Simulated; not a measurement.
# H_i (antibonding, by As) in As2Ir (P2_1/c), charge −1

One charge state (−1) of a hydrogen interstitial in As2Ir (P2_1/c), run in a cell of 24 host atoms with 1 H put in.

Calculated with an electronic-structure code; plane-wave PAW DFT, PBEsol; relaxation and single points of a defect supercell at fixed charge in a uniform background.

**1. The starting structure**

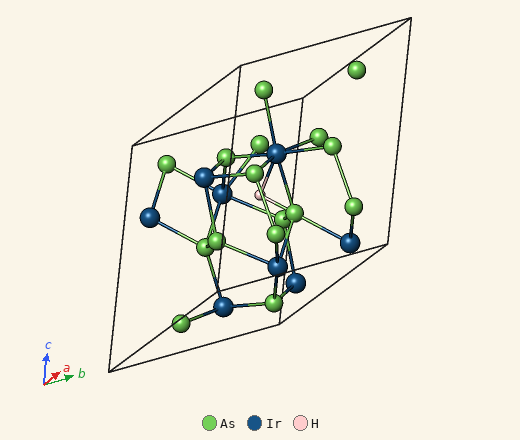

The starting structure, seen from a free direction (arsenic green, iridium blue, hydrogen pink). Bonds to atoms that aren't drawn are left out.

The cell holds 25 atoms: 16 As, 8 Ir and 1 H. Its edges and angles: a = 8.659 Å, b = 6.735 Å, c = 8.581 Å, α = 67.6°, β = 72.6°, γ = 66.4°. It derives from As2Ir (space group P2_1/c). Nearest the centre at fractional (0.329, 0.240, 0.380): H25 at 0.00 Å, As13 at 1.51 Å, As11 at 1.95 Å, Ir19 at 1.96 Å, As3 at 2.41 Å, As7 at 2.64 Å, Ir24 at 2.76 Å, Ir22 at 2.86 Å. The cell carries charge −1.

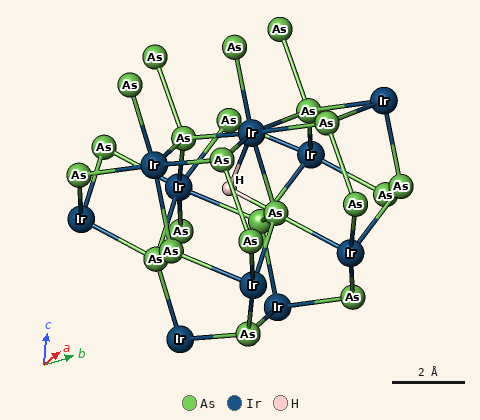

The atoms within 5 Å of the centre.

The host's dielectric constants go in as inputs: principal values (18.99, 19.56, 22.36) for the electrons alone, principal values (26.64, 26.93, 29.56) with the ions, computed on the host (DFPT, PBEsol).

The cell's shortest repeat is 6.7 Å.

**2. Geometry, PBEsol**

Each atom starts 0.05 Å or so off its site in a random direction. Forces are taken at one point at (¼, ¼, ¼). The cell holds 1 electron more than the neutral one, with a uniform background that keeps it neutral on the whole.

Input file qm1.relax/input.yaml:

```yaml
crystal:
  lattice:
    - [-2.40789204, 6.07657156, 5.6798892]
    - [3.65017187, 0.0, 5.6602695]
    - [6.05806391, 6.07657156, -0.0196197]
  atoms:
    - { symbol: As, position: [0.29715873, 0.57876461, 0.57552255] }
    - { symbol: As, position: [0.79715873, 0.0787646, 0.07552255] }
    - { symbol: As, position: [0.07552255, 0.54855412, 0.29715873] }
    - { symbol: As, position: [0.57552255, 0.04855412, 0.79715873] }
    - { symbol: As, position: [0.20284127, 0.9212354, 0.92447745] }
    - { symbol: As, position: [0.70284127, 0.4212354, 0.42447745] }
    - { symbol: As, position: [0.42447745, 0.95144588, 0.20284127] }
    - { symbol: As, position: [0.92447745, 0.45144588, 0.70284127] }
    - { symbol: As, position: [0.10886935, 0.07694027, 0.26130427] }
    - { symbol: As, position: [0.60886935, 0.57694027, 0.76130427] }
    - { symbol: As, position: [0.26130427, 0.05288612, 0.60886935] }
    - { symbol: As, position: [0.76130427, 0.55288612, 0.10886935] }
    - { symbol: As, position: [0.39113065, 0.42305973, 0.23869573] }
    - { symbol: As, position: [0.89113065, 0.92305973, 0.73869573] }
    - { symbol: As, position: [0.23869573, 0.44711388, 0.89113065] }
    - { symbol: As, position: [0.73869573, 0.94711388, 0.39113065] }
    - { symbol: Ir, position: [0.01031504, 0.78287588, 0.48981314] }
    - { symbol: Ir, position: [0.51031504, 0.28287588, 0.98981314] }
    - { symbol: Ir, position: [0.48981314, 0.21699594, 0.51031504] }
    - { symbol: Ir, position: [0.98981314, 0.71699594, 0.01031504] }
    - { symbol: Ir, position: [0.48968496, 0.71712412, 0.01018686] }
    - { symbol: Ir, position: [0.98968496, 0.21712412, 0.51018686] }
    - { symbol: Ir, position: [0.01018686, 0.28300406, 0.98968496] }
    - { symbol: Ir, position: [0.51018686, 0.78300406, 0.48968496] }
  supercell: [1, 1, 1]
  defects:
    - { interstitial: { symbol: H, position: [0.32942, 0.240022, 0.380176] } }
total_charge: -1
basis:
  ecutwfc: 420
  xc_grid: 2
hamiltonian:
  xc: pbesol
  pseudopotentials: { kind: paw, paw: { folder: soft_1 }, xc_functional: pbe }
kpoints:
  mp_grid: { grid: [1, 1, 1], shift: [0.25, 0.25, 0.25] }
scf:
  occupations: { method: fixed }
  max_iter: 60
output:
  forces: true
  charged_corrections:
    epsilon: [[19.36, 0.0, -0.27], [0.0, 22.36, 0.0], [-0.27, 0.0, 19.19]]
    static_epsilon: [[26.76, 0.0, -0.14], [0.0, 29.56, 0.0], [-0.14, 0.0, 26.81]]
relax:
  f_tol: 0.02
  max_steps: 80
  random_displacement: { amplitude: 0.05, seed: 1621 }
checkpoint:
  write: "../qm1.relax.run"
  compress: false
  write_wavefunctions: true
  write_every: 100000
```

Started as:

```bash
$ dft run input.yaml --threads 8 --pin off --max-ram 15073MiB --backend cpu --events-out ev --progress --plain --runs-dir out
```

Numbers of over 12 decimals in the logs are rounded to 6 here.

Output:

```text
[... repeated set-up lines and file paths are left out, and long positions are rounded to six places ...]
Engine: dft, aarch64-unknown-linux-gnu
Pseudopotentials: kind: paw
Pseudopotential: As, paw, valence charge 15, recommended cutoff 420 eV (normal), soft_1/As.paw
Pseudopotential: Ir, paw, valence charge 17, recommended cutoff 420 eV (normal), soft_1/Ir.paw
Pseudopotential: H, paw, valence charge 1, recommended cutoff 420 eV (normal), soft_1/H.paw
Functional definition: PBEsol
  exchange = pbesol_x
  correlation = pbesol_c
Crystal: 25 atoms, lattice volume = 417.605 Å³
Basis set: ecut = 420 eV, 8179 PW (Γ), exchange–correlation on 120×96×120 points (8 copies of the dense FFT grid, shifted against one another)
Bands: 227, of which v1, the nominal top of the filled ones, is band 189 counted from 1 (188 counted from 0)
Symmetry: 1 space group operations
k-points: 1
Non-local potential: As, projectors of the file, l = 0: 2, l = 1: 2, l = 2: 3, l = 3: 1
Non-local potential: Ir, projectors of the file, l = 0: 3, l = 1: 2, l = 2: 2, l = 3: 1
Non-local potential: H, projectors of the file, l = 0: 2, l = 1: 1
PAW form: soft (Blöchl's): semilocal exchange-correlation on the pseudo side does not see the compensation charge
PAW frozen core: As, regenerated for the run's functional, and the local potential with it (the file was generated under x = pbe(κ = 0.804, μ = 0.219515), c = pbe(β = 0.066725))
PAW frozen core: Ir, regenerated for the run's functional, and the local potential with it (the file was generated under x = pbe(κ = 0.804, μ = 0.219515), c = pbe(β = 0.066725))
PAW one-centre angular grid: As, 590 points (default); XC on 64 Gauss nodes
PAW one-centre angular grid: Ir, 590 points (default); XC on 64 Gauss nodes
PAW one-centre angular grid: H, 110 points (default); XC on 64 Gauss nodes
Initial density: superposition of atomic densities (chi_scale 0.1, normalization cell, long waves kept (reshape's long-wave potential 0.00 eV rms))
Initial wavefunctions: pseudopotential atomic-orbital guess
Functional: x = pbesol(κ = 0.804, μ = 0.123457), c = pbesol(β = 0.046)
SCF iter   1: F=—  HF=-171424.105189 eV  |F-HF|=—  |Δ(HF+E_count)|=         —  Δρ=4.56e-2  dr2=8.24e0  ethr=3.10e-3  ⟨swp⟩=4.0  Hψ=621  notcnv=0  defer=35
preconditioner: auto → Resta (q_TF=auto, 2.683 Å⁻¹)  ε∞=6.7  [insulator: Δε(μ)=0.402 eV  Ē_g=9.483 eV  n_scr=138 (ndim 8)  ℏωp=22.5 eV  f_vac=0.000  ε∞_Penn≈6.7]
SCF iter   2: F=—  HF=-171422.426894 eV  |F-HF|=—  |Δ(HF+E_count)|=    1.68e0  Δρ=2.76e-2  dr2=2.32e0  ethr=2.18e-3  ⟨swp⟩=2.0  Hψ=255  notcnv=0  defer=35
SCF iter   3: F=—  HF=-171421.883556 eV  |F-HF|=—  |Δ(HF+E_count)|=   5.43e-1  Δρ=1.10e-2  dr2=1.17e0  ethr=6.13e-4  ⟨swp⟩=2.0  Hψ=381  notcnv=0  defer=33
SCF iter   4: F=—  HF=-171421.708655 eV  |F-HF|=—  |Δ(HF+E_count)|=   1.75e-1  Δρ=3.53e-3  dr2=1.17e-1  ethr=3.09e-4  ⟨swp⟩=2.0  Hψ=259  notcnv=0  defer=36
SCF iter   5: F=—  HF=-171421.699934 eV  |F-HF|=—  |Δ(HF+E_count)|=   8.72e-3  Δρ=1.66e-3  dr2=1.62e-2  ethr=3.08e-5  ⟨swp⟩=2.0  Hψ=254  notcnv=0  defer=36
SCF iter   6: F=—  HF=-171421.700001 eV  |F-HF|=—  |Δ(HF+E_count)|=   6.78e-5  Δρ=7.41e-4  dr2=4.12e-3  ethr=4.30e-6  ⟨swp⟩=2.0  Hψ=257  notcnv=0  defer=36
SCF iter   7: F=—  HF=-171421.699861 eV  |F-HF|=—  |Δ(HF+E_count)|=   1.41e-4  Δρ=2.87e-4  dr2=6.92e-4  ethr=1.09e-6  ⟨swp⟩=2.0  Hψ=257  notcnv=0  defer=36
SCF iter   8: F=—  HF=-171421.699840 eV  |F-HF|=—  |Δ(HF+E_count)|=   2.06e-5  Δρ=9.20e-5  dr2=6.14e-5  ethr=1.83e-7  ⟨swp⟩=2.0  Hψ=251  notcnv=0  defer=36
SCF iter   9: F=—  HF=-171421.699841 eV  |F-HF|=—  |Δ(HF+E_count)|=   5.03e-7  Δρ=5.25e-5  dr2=2.29e-5  ethr=1.62e-8  ⟨swp⟩=2.0  Hψ=349  notcnv=0  defer=36
SCF iter  10: F=-171421.699839 eV  HF=-171421.699840 eV  |F-HF|=1.03e-6  |Δ(HF+E_count)|=   8.03e-7  Δρ=1.74e-5  dr2=1.71e-6  ethr=2.65e-9  ⟨swp⟩=4.0  Hψ=612  notcnv=0
SCF 1 converged in 10 iterations: F = -171421.699839 eV  dr2 = 1.71e-6
  greatest PAW one-centre occupation: 1.000 electrons in one spin orbital (limit 2), on the Ir atom at site 22 (counted from 0), in its partial waves of l = 0
relax step   1: F+E_penalty+E_count = -171421.69983886 eV  Δ(F+E_penalty+E_count) = +0.000e0 eV  max|allowed force component| = 1.854e0 eV/Å  Δτ_max = 0.0000 Å  (10 SCF iters, dr2 threshold 1.00e-5 eV, accepted)
[... the SCF cycles and remarks between the steps are left out from here to the last step ...]
relax step   2: F+E_penalty+E_count = -171422.20120364 eV  Δ(F+E_penalty+E_count) = -5.014e-1 eV  max|allowed force component| = 1.344e0 eV/Å  Δτ_max = 0.1923 Å  (7 SCF iters, dr2 threshold 1.00e-4 eV, accepted)
relax step   3: F+E_penalty+E_count = -171422.73720395 eV  Δ(F+E_penalty+E_count) = -5.360e-1 eV  max|allowed force component| = 6.252e-1 eV/Å  Δτ_max = 0.1650 Å  (7 SCF iters, dr2 threshold 1.00e-4 eV, accepted)
relax step   4: F+E_penalty+E_count = -171422.81894458 eV  Δ(F+E_penalty+E_count) = -8.174e-2 eV  max|allowed force component| = 2.473e-1 eV/Å  Δτ_max = 0.1597 Å  (6 SCF iters, dr2 threshold 8.46e-5 eV, accepted)
relax step   5: F+E_penalty+E_count = -171422.84830689 eV  Δ(F+E_penalty+E_count) = -2.936e-2 eV  max|allowed force component| = 1.165e-1 eV/Å  Δτ_max = 0.1267 Å  (6 SCF iters, dr2 threshold 9.57e-6 eV, accepted)
relax step   6: F+E_penalty+E_count = -171422.86924346 eV  Δ(F+E_penalty+E_count) = -2.094e-2 eV  max|allowed force component| = 1.906e-1 eV/Å  Δτ_max = 0.1960 Å  (7 SCF iters, dr2 threshold 2.12e-6 eV, accepted)
relax step   7: F+E_penalty+E_count = -171422.76712945 eV  Δ(F+E_penalty+E_count) = +1.021e-1 eV  max|allowed force component| = 7.530e-1 eV/Å  Δτ_max = 0.2000 Å  (7 SCF iters, dr2 threshold 8.06e-6 eV, rejected (line search))
relax step   8: F+E_penalty+E_count = -171422.87904556 eV  Δ(F+E_penalty+E_count) = -9.802e-3 eV  max|allowed force component| = 5.751e-2 eV/Å  Δτ_max = 0.0977 Å  (10 SCF iters, accepted)
relax step   9: F+E_penalty+E_count = -171422.88067409 eV  Δ(F+E_penalty+E_count) = -1.629e-3 eV  max|allowed force component| = 2.490e-2 eV/Å  Δτ_max = 0.0542 Å  (7 SCF iters, accepted)
relax step  10: F+E_penalty+E_count = -171422.88143187 eV  Δ(F+E_penalty+E_count) = -7.578e-4 eV  max|allowed force component| = 1.050e-1 eV/Å  Δτ_max = 0.1165 Å  (10 SCF iters, accepted)
relax step  11: F+E_penalty+E_count = -171422.88375805 eV  Δ(F+E_penalty+E_count) = -2.326e-3 eV  max|allowed force component| = 6.000e-2 eV/Å  Δτ_max = 0.0126 Å  (6 SCF iters, dr2 threshold 2.07e-6 eV, accepted)
relax step  12: F+E_penalty+E_count = -171422.88718123 eV  Δ(F+E_penalty+E_count) = -3.423e-3 eV  max|allowed force component| = 1.040e-1 eV/Å  Δτ_max = 0.0593 Å  (7 SCF iters, dr2 threshold 1.18e-6 eV, accepted)
relax step  13: F+E_penalty+E_count = -171422.87779714 eV  Δ(F+E_penalty+E_count) = +9.384e-3 eV  max|allowed force component| = 2.735e-1 eV/Å  Δτ_max = 0.1973 Å  (8 SCF iters, dr2 threshold 3.53e-6 eV, rejected (line search))
relax step  14: F+E_penalty+E_count = -171422.89214581 eV  Δ(F+E_penalty+E_count) = -4.965e-3 eV  max|allowed force component| = 8.023e-2 eV/Å  Δτ_max = 0.0439 Å  (10 SCF iters, accepted)
relax step  15: F+E_penalty+E_count = -171422.89703939 eV  Δ(F+E_penalty+E_count) = -4.894e-3 eV  max|allowed force component| = 9.538e-2 eV/Å  Δτ_max = 0.0993 Å  (7 SCF iters, dr2 threshold 3.83e-6 eV, accepted)
relax step  16: F+E_penalty+E_count = -171422.88833690 eV  Δ(F+E_penalty+E_count) = +8.702e-3 eV  max|allowed force component| = 2.190e-1 eV/Å  Δτ_max = 0.1500 Å  (6 SCF iters, dr2 threshold 5.42e-6 eV, rejected (line search))
relax step  17: F+E_penalty+E_count = -171422.89934079 eV  Δ(F+E_penalty+E_count) = -2.301e-3 eV  max|allowed force component| = 4.504e-2 eV/Å  Δτ_max = 0.0611 Å  (8 SCF iters, accepted)
relax step  18: F+E_penalty+E_count = -171422.89933946 eV  Δ(F+E_penalty+E_count) = +1.327e-6 eV  max|allowed force component| = 4.055e-2 eV/Å  Δτ_max = 0.0420 Å  (7 SCF iters, dr2 threshold 4.53e-7 eV, rejected (line search))
SCF iter   1: F=—  HF=-171422.900145 eV  |F-HF|=—  |Δ(HF+E_count)|=         —  Δρ=7.30e-4  dr2=1.85e-3  ethr=4.77e-6  ⟨swp⟩=5.0  Hψ=421  notcnv=0  defer=36
SCF iter   2: F=—  HF=-171422.899963 eV  |F-HF|=—  |Δ(HF+E_count)|=   1.82e-4  Δρ=3.92e-4  dr2=5.16e-4  ethr=4.89e-7  ⟨swp⟩=1.0  Hψ=252  notcnv=0  defer=36
SCF iter   3: F=—  HF=-171422.899903 eV  |F-HF|=—  |Δ(HF+E_count)|=   5.97e-5  Δρ=2.19e-4  dr2=2.30e-4  ethr=1.36e-7  ⟨swp⟩=2.0  Hψ=255  notcnv=0  defer=33
SCF iter   4: F=—  HF=-171422.899845 eV  |F-HF|=—  |Δ(HF+E_count)|=   5.76e-5  Δρ=3.76e-5  dr2=6.11e-6  ethr=6.09e-8  ⟨swp⟩=2.0  Hψ=255  notcnv=0  defer=33
SCF iter   5: F=—  HF=-171422.899955 eV  |F-HF|=—  |Δ(HF+E_count)|=   1.09e-4  Δρ=2.30e-5  dr2=4.29e-6  ethr=1.62e-9  ⟨swp⟩=2.0  Hψ=270  notcnv=0  defer=33
SCF iter   6: F=—  HF=-171422.899954 eV  |F-HF|=—  |Δ(HF+E_count)|=   4.47e-7  Δρ=6.45e-6  dr2=1.98e-7  ethr=1.13e-9  ⟨swp⟩=2.0  Hψ=247  notcnv=0  defer=33
SCF iter   7: F=-171422.899954 eV  HF=-171422.899954 eV  |F-HF|=1.94e-8  |Δ(HF+E_count)|=   1.64e-8  Δρ=2.40e-6  dr2=3.54e-8  ethr=2.65e-11  ⟨swp⟩=4.0  Hψ=797  notcnv=0
SCF 19 converged in 7 iterations: F = -171422.899954 eV  dr2 = 3.54e-8
relax step  19: F+E_penalty+E_count = -171422.89995436 eV  Δ(F+E_penalty+E_count) = -6.136e-4 eV  max|allowed force component| = 6.858e-3 eV/Å  Δτ_max = 0.0206 Å  (7 SCF iters, accepted)
NSCF: frozen V_eff on 1 k-points
the band table was solved once a step of the walk had ended and its energy, with any forces and stress, was formed, with the checks that follow a solve (861 applications of the Hamiltonian). They found nothing against the state; [...]
SCF converged after 7 iterations
Free energy (F): -171422.899954 eV
Harris-Foulkes:  -171422.899954 eV  (|F-HF|=1.94e-8)
Internal energy: -171422.899954 eV  (E = F + TS)
E sigma→0 (E₀):  -171422.899954 eV
Fermi energy:    15.363626 eV
--- Per-component energies (eV) ---
  E_band       = -4664.129478
  E_kinetic    = 5942.879432
  E_local      = -40137.284882  (includes V_loc(G=0)·N_el)
  E_nonlocal   = -4708.100902
  E_hartree    = 20811.149419
  E_xc         = -2987.143708
  E_vxc        = -3277.458544  (∫ρ·V_xc dr)
  E_paw        = -104597.956797  (= ΣΔE_a)
  E_vpaw       = -4106.460174  (= ΣTr[D̂ρ^β])
  E_aug_tail   = 0.001765  (compensation charges beyond the density's cutoff)
  E_ewald      = -45764.029951
  E_core_change = 17.585668  (= ΣΔE_core)
  E_smearing   = -0.000000  (= −TS)
  E_closure    = -0.000000  (closes the sum)
  E_deformation_potential = -21.446902  (in the stress; not in F)
  Σ components = -171422.899954   (vs F -171422.899954, Δ=0.00e0)
--- Forces (eV/Å), atoms counted from 1 ---
  atom   1  As    -0.00126500     0.00034329    -0.00004952
  atom   2  As    -0.00364168     0.00685909     0.00435685
  atom   3  As     0.00295645    -0.00381907    -0.00317588
  atom   4  As    -0.00342900    -0.00393150     0.00063205
  atom   5  As     0.00232635    -0.00413922    -0.00127915
  atom   6  As     0.00009505     0.00101175    -0.00147258
  atom   7  As     0.00192459     0.00175193    -0.00272594
  atom   8  As    -0.00174785     0.00182985     0.00288012
  atom   9  As     0.00207527    -0.00110865    -0.00116217
  atom  10  As    -0.00150635    -0.00525626     0.00180236
  atom  11  As    -0.00027032     0.00378585     0.00431499
  atom  12  As    -0.00031909     0.00528495     0.00221628
  atom  13  As     0.00274892     0.00517998    -0.00049418
  atom  14  As    -0.00343741    -0.00232508    -0.00173105
  atom  15  As     0.00021964    -0.00413951    -0.00146628
  atom  16  As     0.00227900    -0.00121970    -0.00203334
  atom  17  Ir     0.00341496    -0.00374424    -0.00283904
  atom  18  Ir     0.00061798     0.00205892    -0.00144407
  atom  19  Ir     0.00049352     0.00379504     0.00496279
  atom  20  Ir    -0.00194854    -0.00247361     0.00023657
  atom  21  Ir     0.00056387    -0.00106715    -0.00254247
  atom  22  Ir    -0.00085386     0.00286275    -0.00038145
  atom  23  Ir     0.00147660     0.00076123     0.00024283
  atom  24  Ir    -0.00210765    -0.00062984    -0.00400085
  atom  25  H     -0.00066740    -0.00165521     0.00516207
  max |Σ_I F_I| component: 1.56e-5 eV/Å
--- Charged-cell corrections in eV (Makov–Payne, q = -1.000 e, ε = [[26.760, 0.000, -0.140], [0.000, 29.560, 0.000], [-0.140, 0.000, 26.810]]) ---
  F (periodic)     = -171422.899954  (uncorrected; the corrections below are reported, never added to it)
  E_corr1          = +0.098710  (monopole, q²α_M/2ε̄L, of the cell on which ε is isotropic)
  F Makov-Payne    = -171422.801244  (F + E_corr1; no measured alignment; for a localised charge, not one spread in a band: unchecked)
  no potential alignment in this run, which stands beside a crystal: run the host's input off dft write-host-input, and read the two finished runs by dft place-levels (neither reads a slab, a wire or a sheet, whose cell leaves a vacuum)
--- Band table (eV) ---
  k-point 0: bands = ["-77.3422", "-77.3119", "-77.3031", "-77.2765", [... 219 left out ...] "22.2007", "22.3227", "22.3824", "22.5070"]
--- Relaxed structure (19 steps of the walk, 15 accepted, 0 SCFs on fresh bases) ---
  F+E_penalty+E_count = -171422.89995436 eV   max|allowed force component| = 6.858e-3 eV/Å
  atoms:
    - { symbol: As, position: [0.283425, 0.588084, 0.584033] }
    - { symbol: As, position: [0.787997, 0.086847, 0.084958] }
    - { symbol: As, position: [0.068392, 0.560333, 0.299231] }
    - { symbol: As, position: [0.572499, 0.066716, 0.792842] }
    - { symbol: As, position: [0.200044, 0.925400, 0.918628] }
    - { symbol: As, position: [0.708849, 0.416182, 0.415714] }
    - { symbol: As, position: [0.416923, 0.945422, 0.206636] }
    - { symbol: As, position: [0.916582, 0.446562, 0.706886] }
    - { symbol: As, position: [0.104049, 0.083108, 0.262463] }
    - { symbol: As, position: [0.602074, 0.581471, 0.761891] }
    - { symbol: As, position: [0.263695, 0.058465, 0.607498] }
    - { symbol: As, position: [0.757086, 0.567512, 0.105596] }
    - { symbol: As, position: [0.379377, 0.447472, 0.230292] }
    - { symbol: As, position: [0.886620, 0.924587, 0.740359] }
    - { symbol: As, position: [0.232480, 0.442836, 0.895568] }
    - { symbol: As, position: [0.731916, 0.930689, 0.401314] }
    - { symbol: Ir, position: [0.002216, 0.781779, 0.496454] }
    - { symbol: Ir, position: [0.502840, 0.280002, 0.995737] }
    - { symbol: Ir, position: [0.485572, 0.240621, 0.508471] }
    - { symbol: Ir, position: [0.983307, 0.728010, 0.013737] }
    - { symbol: Ir, position: [0.487154, 0.735914, 0.001976] }
    - { symbol: Ir, position: [0.991279, 0.221552, 0.508286] }
    - { symbol: Ir, position: [0.005985, 0.281827, 0.989546] }
    - { symbol: Ir, position: [0.505851, 0.760279, 0.490639] }
    - { symbol: H, position: [0.480874, 0.150690, 0.357996] }
```

Elapsed: 46 s, on 8 threads of Arm Neoverse V2, shared host; peak memory 0.94 GiB; 5.2 min of CPU time.

[end of part 1 of 2]

[Logs are printed without paths, hosts, clocks, repeated set-up lines and the standing remarks that a program may print on its own settings, such as how far it seeks lower states.]

[Hosts, paths, dates, database ids (printed as entryN), source tags and the programs' standing remarks are cut or masked in the printed files.]

[A defect's name tells the site on which it was built; relaxed atoms can leave that site.]

[For some hosts the program warned that the k-mesh of the response run may be too coarse for force constants and the static dielectric constant; such warnings are not shown here.]
